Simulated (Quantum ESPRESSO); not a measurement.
# Counting the atoms in a cell of BaMoO₃

BaMoO₃, cubic, space group Pm3̄m (No. 221); a = 4.066 Å. The picture shows the structure after relaxing cell and atoms with PBE in Quantum ESPRESSO.

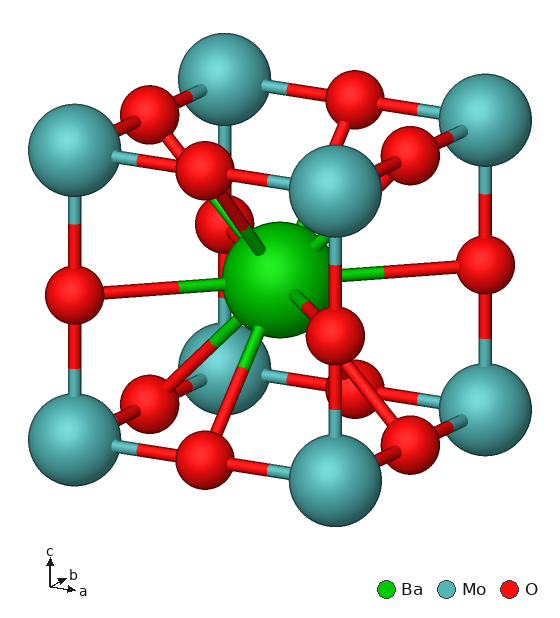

An atom on a face belongs half to this cell, one on an edge a quarter and one at a corner an eighth, since the neighbouring cells share it. That gives:

| element | place | drawn | share of each | atoms |
| --- | --- | --- | --- | --- |
| Ba | inside | 1 | 1 | 1 |
| Mo | at a corner | 8 | 1/8 | 1 |
| O | on an edge | 12 | 1/4 | 3 |

So the cell holds 1 Ba, 1 Mo and 3 O, which is one formula unit of BaMoO₃.

Its volume is 67.24 Å³ and the atoms in it weigh 281.27 u, so the density is 281.27 × 1.6605 / 67.24 = 6.95 g/cm³.

The run says nothing on whether this crystal structure is the stable one.

Measured cost: 69 s on 4 MPI ranks of Arm Neoverse N1, shared host (Quantum ESPRESSO's pw.x, cell relaxation, PBE, BaMoO3, 5 atoms, k-mesh 6×6×6, cutoff 612.3 eV).

[This study's Quantum ESPRESSO runs used version 7.5.]
